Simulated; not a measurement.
# Single-point calculation of SiH4O

System: SiH4O.
Method: RKS BHLYP-D4/def2-TZVPP.

The geometry comes from this level: PBE0-D4/def2-TZVP.

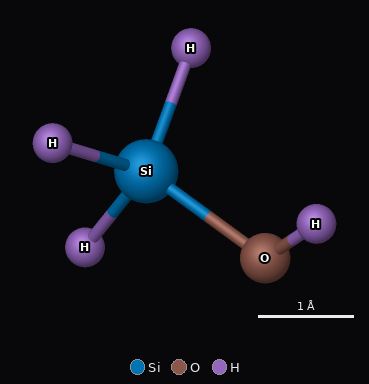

*The structure as given in the input (ball-and-stick view, seen at a tilt).*

## Input file
```yaml
crystal:
  periodic: [false, false, false]
  atoms:
    - {symbol: Si, position_ang: [-1.251216, -0.931350, 0.327140]}
    - {symbol: O, position_ang: [-0.471827, 0.498502, 0.578248]}
    - {symbol: H, position_ang: [-2.600501, -0.724903, -0.267796]}
    - {symbol: H, position_ang: [-0.400195, -1.698321, -0.610558]}
    - {symbol: H, position_ang: [-1.422236, -1.694069, 1.594488]}
    - {symbol: H, position_ang: [-0.879295, 1.133295, 1.168122]}
basis:
  gaussian: {orbitals: def2-TZVPP}
hamiltonian: {xc: {name: BHLYP}, dispersion: d4}
```

Run as:
```bash
dft run in.yaml --threads 4 --pin off --events-out ev --progress --plain --max-ram 9574MiB
```

## What the program printed
```
Functional definition: BHLYP
  name "BHLYP"
  cite "Becke, J. Chem. Phys. 98, 1372 (1993) doi:10.1063/1.464304"
  cite "Becke, Phys. Rev. A 38, 3098 (1988) doi:10.1103/PhysRevA.38.3098"
  cite "Lee, Yang & Parr, Phys. Rev. B 37, 785 (1988) doi:10.1103/PhysRevB.37.785"
  parameter a = 0.5
  exchange = (1 - a)*b88_x + a*exact_x
  correlation = lyp_c
723 factors; their error is unknown
mean field evaluation 1: about -9987.7305 eV, gradient 4.5e1 eV
mean field evaluation 2: about -9985.7701 eV, gradient 5.6e1 eV
mean field evaluation 4: about -9990.9570 eV, gradient 4.8e-1 eV
mean field evaluation 8: about -9991.0176 eV, gradient 7.9e-3 eV
mean field -9991.01759731 eV, -367.1631245462 hartree, gradient 3.1e-5 eV, S^2 0.000000; 0 other end points of the search recorded, 0 dependent functions left out
reference -9991.01773896 eV, -367.1631297519 hartree; 13, 13 occupied and 116, 116 virtual orbitals, 723 factors
Total energy: -9991.09253157 eV, -367.1658783296 hartree
```

## Results in brief

| quantity | value |
| --- | --- |
| outcome | converged |
| total energy | −9991.0925 eV |
| mean-field energy | −9991.0177 eV |
| dispersion energy | −0.0748 eV |
| SCF solution under orbital rotations | stable |
| hardware | 4 threads of Arm Neoverse V1, 23 GiB of memory available, shared host |
| wall time | 0.65 s (CPU time 2.1 s) |
| peak memory | 0.47 GiB |
